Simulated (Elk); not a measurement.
# NiI2: which magnetic order is lowest, part 2 of 2

A self-consistent run ends on one state, which hangs on the start. Several orders of NiI2 are started in Elk and their energies compared.

Elk 11.2.3 (patched build); PBE with U = 6.00 eV on Ni d; all-electron APW+lo, Dirac cores, scalar-relativistic bands.

So far. Step 2 (Start 1: ferro +): After 37 cycles the largest moment stands at 1.59 μB.

The database entry behind the starting cell differs from later determinations by our own check (c about 0.7 % short), so it need not match the best structure at ambient conditions.

## (3) Start 2: antiferro q=(0,0,1/2) +-

Reversing part of the moments tests the sign of the couplings between them.

This order needs a doubled cell of 6 atoms. Its mesh is chosen so that both cells sample the same points.

Contents of elk.in:

```
tasks
  0

xctype
  20

rgkmax
  7.0

nempty
  8

swidth
  0.001837

reducebf
  0.6

epsengy
  1e-05

maxscl
  100

lmaxi
  3

lmaxo
  10

lmaxapw
  10

spinpol
  .true.

sppath
  './'

avec
  3.68780053221 2.12915262994 12.39030429053
  -3.68780053221 2.12915262994 12.39030429053
  0.00000000000 -8.51661051977 24.78060858105

atoms
  2
  'Ni.in'
  2
  0.0000000000 0.0000000000 0.0000000000   0.000000 0.000000 -0.200000
  0.0000000000 0.0000000000 0.5000000000   0.000000 0.000000 0.200000
  'I.in'
  4
  0.2500000000 0.2500000000 0.1250000000   0.000000 0.000000 0.000000
  0.2500000000 0.2500000000 0.6250000000   0.000000 0.000000 0.000000
  0.7500000000 0.7500000000 0.3750000000   0.000000 0.000000 0.000000
  0.7500000000 0.7500000000 0.8750000000   0.000000 0.000000 0.000000

ngridk
  8 8 4

dft+u
  1 1
  1 2 0.220496 0.000000
```

Launch:

```console
$ OMP_NUM_THREADS=16 elk
```

Numbers of over 12 decimals in the logs are rounded to 6 here.

What it wrote:

```text
Warning(init1): few empty states an atom for a second variation :    8.000000000
 they are its basis, with spin, DFT+U, afieldc (12 by default), in Hartree-Fock and RDMFT; 30 and more for pressures
Warning(linengy): could not find 2 linearisation energies in s.c. loop 7
Warning(gndstate): core states of species 1 leak from the muffin-tin :   0.2658326760E-03
Warning(gndstate): core states of species 2 leak from the muffin-tin :   0.2003607491E-03

--- INFO.OUT ---
┌─────────────────────────┐
│ Elk code version 11.2.3 │
└─────────────────────────┘

All units are atomic (Hartree, Bohr, etc.)

┌─────────────────────────────────────────────────┐
│ Ground-state run starting from atomic densities │
└─────────────────────────────────────────────────┘

Lattice vectors :
   3.687800532       2.129152630       12.39030429
  -3.687800532       2.129152630       12.39030429
   0.000000000      -8.516610520       24.78060858

Species : 1 (Ni)
 parameters loaded from : Ni.in
 name : nickel
 nuclear charge    :   -28.00000000
 electronic charge :    28.00000000
 atomic mass :    106991.5231
 muffin-tin radius :    2.400000000
 number of radial points in muffin-tin :    993
 inner part over the whole radius :   0.9944305101E-02
 number on inner part of muffin-tin    :    701
 approximate nuclear radius :   0.7325707712E-04
 number of mesh points to nuclear radius :    335
 atomic positions (lattice), magnetic fields (Cartesian) :
  1 :   0.00000000  0.00000000  0.00000000    0.00000000  0.00000000 -0.20000000
  2 :   0.00000000  0.00000000  0.50000000    0.00000000  0.00000000  0.20000000

Species : 2 (I)
 parameters loaded from : I.in
 name : iodine
 nuclear charge    :   -53.00000000
 electronic charge :    53.00000000
 atomic mass :    231332.6972
 muffin-tin radius :    2.600000000
 number of radial points in muffin-tin :   1193
 inner part over the whole radius :   0.9964907323E-02
 number on inner part of muffin-tin    :    851
 approximate nuclear radius :   0.9002358621E-04
 number of mesh points to nuclear radius :    431
 atomic positions (lattice), magnetic fields (Cartesian) :
  1 :   0.25000000  0.25000000  0.12500000    0.00000000  0.00000000  0.00000000
  2 :   0.25000000  0.25000000 -0.37500000    0.00000000  0.00000000  0.00000000
  3 :  -0.25000000 -0.25000000  0.37500000    0.00000000  0.00000000  0.00000000
  4 :  -0.25000000 -0.25000000 -0.12500000    0.00000000  0.00000000  0.00000000

Total number of atoms per unit cell :    6
Total muffin-tin volume :    410.3003781
 ratio of muffin-tin to unit cell volume :   0.3514507553

Spin treatment :
 spin-polarised
 global magnetic field (Cartesian) :    0.000000000       0.000000000       0.000000000
 collinear magnetisation in z-direction

Number of Bravais lattice symmetries :    4
Number of crystal symmetries         :    8
Crystal has inversion symmetry
Real symmetric eigensolver will be used

k-point grid :      8     8     4
k-point offset :    0.000000000       0.000000000       0.000000000
k-point set is reduced with full crystal symmetry group
Total number of k-points :       78

Muffin-tin radius times maximum |G+k| :    7.000000000
 using average radius
Maximum |G+k| for APW functions       :    2.763157895
Maximum (1/2)|G+k|²                   :    3.817520776
Maximum |G| for potential and density :    12.00000000
Constant for pseudocharge density :    8
 order of it for each species :   15  15
 order of it for pair densities of each species (exact exchange by exxq0 0: 19) :    8  10
Radial integration step length :    1

G-vector grid sizes :     54    54   105
Number of G-vectors :    34005

Maximum angular momentum used for
 APW functions            :   10
 outer part of muffin-tin :   10
 inner part of muffin-tin :    3

Number of empty states         :     48
Total number of valence states :    198
Total number of core states    :    168

Third-order local-orbitals added for an l without core states : T
Total number of local-orbitals :    104

Exchange-correlation functional :     20     0     0
 Perdew-Burke-Ernzerhof, Phys. Rev. Lett. 77, 3865 (1996)
 gradient requirement :    1
 generalised gradient approximation (GGA)

DFT+U calculation
 fully localised limit (FLL)
 see Phys. Rev. B 52, R5467 (1995)
 species : 1 (Ni), l = 2, U =   0.22049600, J =   0.00000000

Smearing type :    3
 Fermi-Dirac
Smearing width :   0.1837000000E-02
Effective electronic temperature (K) :    580.0787206

Mixing type :    3
 Broyden mixing, J. Phys. A: Math. Gen. 17, L317 (1984)

Kohn-Sham potential initialised from atomic data

┌──────────────────────────────┐
│ Self-consistent loop started │
└──────────────────────────────┘

┌─────────────────┐
│ Loop number : 1 │
└─────────────────┘

Energies :
 Fermi                       :     0.18850471976343E-01
 sum of occupied eigenvalues :     -19139.348970171
 electron kinetic            :      33282.306624206
 core electron kinetic       :      32197.199306968
 Coulomb                     :     -63946.277583252
 Coulomb potential           :     -51251.643996793
 nuclear-nuclear             :     -2985.3028308607
 electron-nuclear            :     -70725.053014917
 Hartree                     :      9764.0782625256
 Madelung                    :     -38320.455584855
 xc potential                :     -1169.9271335298
 xc effective B-field        :    -0.27625876200417E-01
 external B-field            :      0.000000
 exchange                    :     -841.02787107224
 correlation                 :     -14.160907996058
 DFT+U                       :      1.817142
 electron entropic           :    -0.14900343241960E-02
 total energy                :     -31517.344086225
 (external B-field energy excluded from total)

Density of states at Fermi energy :    130.5383453
 (states/Hartree/unit cell)

Estimated indirect band gap :   0.5761334980E-04
 from k-point 16 to k-point 63
Estimated direct band gap   :   0.1577808773E-02
 at k-point 30

Charges :
 core                        :    168.0000000
 valence                     :    100.0000000
 interstitial                :    10.34622633
 muffin-tins (core leakage)
  species : 1 (Ni)
   atom 1                    :    27.78517887     (  0.2566656208E-03)
   atom 2                    :    27.78517887     (  0.2566656208E-03)
  species : 2 (I)
   atom 1                    :    50.52085398     (  0.2022358332E-03)
   atom 2                    :    50.52085398     (  0.2022358332E-03)
   atom 3                    :    50.52085398     (  0.2022358332E-03)
   atom 4                    :    50.52085398     (  0.2022358332E-03)
 total in muffin-tins        :    257.6537737
 total calculated charge     :    267.9986732
 total charge                :    268.0000000
 error                       :   0.1326784970E-02

Moments :
 interstitial                :  -0.1235295580E-15
 muffin-tins
  species : 1 (Ni)
   atom 1                    :   0.6611714841
   atom 2                    :  -0.6611714841
  species : 2 (I)
   atom 1                    :   0.5956504974E-01
   atom 2                    :  -0.5956504974E-01
   atom 3                    :  -0.5956504974E-01
   atom 4                    :   0.5956504974E-01
 total in muffin-tins        :  -0.1249000903E-15
 total moment                :  -0.2484296483E-15

[... earlier loops left out ...]

┌──────────────────┐
│ Loop number : 35 │
└──────────────────┘

Energies :
 Fermi                       :     0.175777
 sum of occupied eigenvalues :     -19104.743504751
 electron kinetic            :      33270.855433250
 core electron kinetic       :      32195.708363611
 Coulomb                     :     -63936.368216397
 Coulomb potential           :     -51261.668040371
 nuclear-nuclear             :     -2985.3028308607
 electron-nuclear            :     -70694.461170452
 Hartree                     :      9743.3957849153
 Madelung                    :     -38305.534196211
 xc potential                :     -1113.7531330341
 xc effective B-field        :    -0.177765
 external B-field            :      0.000000
 exchange                    :     -839.77611411419
 correlation                 :     -14.127226780088
 DFT+U                       :      1.659593
 electron entropic           :    -0.13650422658413E-08
 total energy                :     -31517.756530720
 (external B-field energy excluded from total)

Density of states at Fermi energy :   0.2229684507E-04
 (states/Hartree/unit cell)

Estimated indirect band gap :   0.5798723969E-01
 from k-point 48 to k-point 62
Estimated direct band gap   :   0.6247583159E-01
 at k-point 78

Charges :
 core                        :    168.0000000
 valence                     :    100.0000000
 interstitial                :    10.52409411
 muffin-tins (core leakage)
  species : 1 (Ni)
   atom 1                    :    26.81919729     (  0.2658326760E-03)
   atom 2                    :    26.81919729     (  0.2658326760E-03)
  species : 2 (I)
   atom 1                    :    50.95937783     (  0.2003607491E-03)
   atom 2                    :    50.95937783     (  0.2003607491E-03)
   atom 3                    :    50.95937783     (  0.2003607491E-03)
   atom 4                    :    50.95937783     (  0.2003607491E-03)
 total in muffin-tins        :    257.4759059
 total calculated charge     :    267.9986611
 total charge                :    268.0000000
 error                       :   0.1338878346E-02

Moments :
 interstitial                :   0.3598380689E-16
 muffin-tins
  species : 1 (Ni)
   atom 1                    :   -1.590917708
   atom 2                    :    1.590917708
  species : 2 (I)
   atom 1                    :  -0.4605997586E-01
   atom 2                    :   0.4605997586E-01
   atom 3                    :   0.4605997586E-01
   atom 4                    :  -0.4605997586E-01
 total in muffin-tins        :   0.2289834988E-15
 total moment                :   0.2649673057E-15

┌──────────────────────────────┐
│ Self-consistent loop stopped │
└──────────────────────────────┘

Warning : core states of species 1 leak from the muffin-tin :   0.2658326760E-03

Warning : core states of species 2 leak from the muffin-tin :   0.2003607491E-03

Wrote STATE.OUT
```

Wall time 30 min (16 threads of Arm Neoverse V2, shared host); peak memory 3.7 GiB; 6 h of CPU time.

Spin moment in the muffin-tin sphere by atom:

| atom | spin moment in the muffin-tin sphere (μB) |
| --- | --- |
| Ni1 | -1.59 |
| Ni2 | 1.59 |
| I3 | -0.05 |
| I4 | 0.05 |
| I5 | 0.05 |
| I6 | -0.05 |

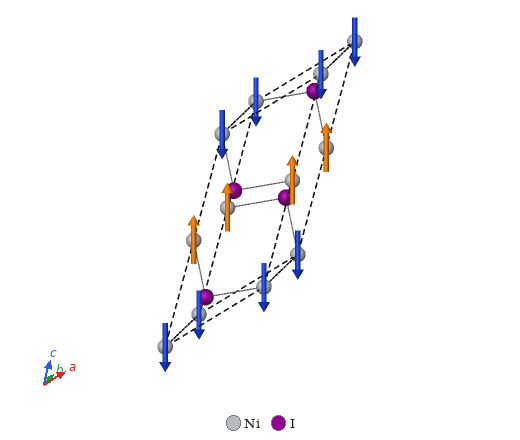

Spin moment in the muffin-tin sphere as arrows, the longest 1.59 μB. Up and down stand for the sign. Arrows give size and sign along the axis of quantisation, drawn up and down the page. The two directions have two colours. Bonds to atoms that aren't drawn are left out. Some periodic images of atoms are drawn too.

This step gave:

| Quantity | Value |
| --- | --- |
| density of states at the Fermi level | 8.19e-7 states/eV/cell |
| moment between the spheres | 0 μB |
| magnetization | 0 μB |
| final state | antiferromagnetic |

The seeded moments ended reversed as a whole, which leaves the pattern as it was.

It lies 1.58 meV a seeded atom over the first start, and its largest moment is 1.59 μB against 1.59 μB.

## (4) Order 3, typed as no spin polarisation

This run holds no moments, which gives a state to set the others against.

Contents of elk.in:

```
tasks
  0

xctype
  20

rgkmax
  7.0

nempty
  8

swidth
  0.001837

epsengy
  1e-05

maxscl
  100

lmaxi
  3

lmaxo
  10

lmaxapw
  10

sppath
  './'

avec
  3.68780053221 2.12915262994 12.39030429053
  -3.68780053221 2.12915262994 12.39030429053
  0.00000000000 -4.25830525989 12.39030429053

atoms
  2
  'Ni.in'
  1
  0.0000000000 0.0000000000 0.0000000000   0.000000 0.000000 0.000000
  'I.in'
  2
  0.2500000000 0.2500000000 0.2500000000   0.000000 0.000000 0.000000
  0.7500000000 0.7500000000 0.7500000000   0.000000 0.000000 0.000000

ngridk
  8 8 8

dft+u
  1 1
  1 2 0.220496 0.000000
```

Launch:

```console
$ OMP_NUM_THREADS=16 elk
```

What it wrote:

```text
Warning(init1): few empty states an atom for a second variation :    8.000000000
 they are its basis, with spin, DFT+U, afieldc (12 by default), in Hartree-Fock and RDMFT; 30 and more for pressures
Warning(gndstate): core states of species 1 leak from the muffin-tin :   0.2866294532E-03
Warning(gndstate): core states of species 2 leak from the muffin-tin :   0.1983151861E-03

--- INFO.OUT ---
┌─────────────────────────┐
│ Elk code version 11.2.3 │
└─────────────────────────┘

All units are atomic (Hartree, Bohr, etc.)

[...]
species : 2 (I)
   atom 1                    :    50.86679482     (  0.1983151861E-03)
   atom 2                    :    50.86679482     (  0.1983151861E-03)
 total in muffin-tins        :    128.7912567
 total calculated charge     :    133.9993135
 total charge                :    134.0000000
 error                       :   0.6864762216E-03

┌──────────────────────────────┐
│ Self-consistent loop stopped │
└──────────────────────────────┘

Warning : core states of species 1 leak from the muffin-tin :   0.2866294532E-03

Warning : core states of species 2 leak from the muffin-tin :   0.1983151861E-03

Wrote STATE.OUT

[key lines of the parts left out:]
total energy                :     -15758.815268974
```

Run time: 69 s. Hardware: 16 threads; peak memory 1.3 GiB.

Read from the output:

| Quantity | Value |
| --- | --- |
| density of states at the Fermi level | 5.789 states/eV/cell |
| final state | non-magnetic (no spin polarisation) |

It lies 1716 meV a seeded atom over the first start.

## (5) The states side by side

These are free energies at a smearing of 0.05 eV, so its entropy term is in the differences. They are divided by the number of seeded atoms, so that cells of unlike size compare. Wavevectors q in the names are fractions of the reciprocal vectors of the first run's cell.

Orders:

| start | final state | typed order kept | energy over the lowest (meV a seeded atom) | largest sphere moment (μB) | net moment (μB a primitive cell) | DOS at the Fermi level (states/eV a primitive cell) | mesh matched | CPU time (s) |
| --- | --- | --- | --- | --- | --- | --- | --- | --- |
| ferro + | ferromagnetic | yes | 0 | 1.592 | 2 | 0 | yes | 4253 |
| antiferro q=(0,0,1/2) +- | antiferromagnetic | yes | 1.581 | 1.591 | 0 | 0 | yes | 21497 |
| no spin polarisation | non-magnetic | - | 1716 | 0 | 0 | 5.789 | yes | 746.2 |

## (6) Results

| Item | Value |
| --- | --- |
| lowest state found | ferromagnetic (typed ferro +) |
| largest site moment | 1.59 μB |
| next state | antiferromagnetic, 1.58 meV a seeded atom higher |
| run without spin seeds, over the lowest | 1716 meV a seeded atom |

**Reading.** The lowest state found is ferromagnetic, reached from the start ferro +, with moments up to 1.59 μB. The two lowest states lie so close that the mesh, the functional or spin–orbit coupling could swap them. Under a U a spinless open shell is left with part-filled orbitals, which the U penalises, so its energy is no clean measure of what the moments gain. Only 3 starts are shown; other collinear patterns, canted and longer-period orders are not. A linearisation energy was not found in some loops, which can move the energies.

[Logs and program files are shortened in this print: banners, set-up blocks, solver, clock and traceback lines can be left out without a mark of their own.]

[Logs are printed without paths, hosts, clocks, repeated set-up lines and the standing remarks that a program may print on its own settings, such as how far it seeks lower states.]

[Hosts, paths, dates, database ids (printed as entryN), source tags and the programs' standing remarks are cut or masked in the printed files.]

[Where a cell is said to come from a database of computed structures, the database is the Materials Project.]
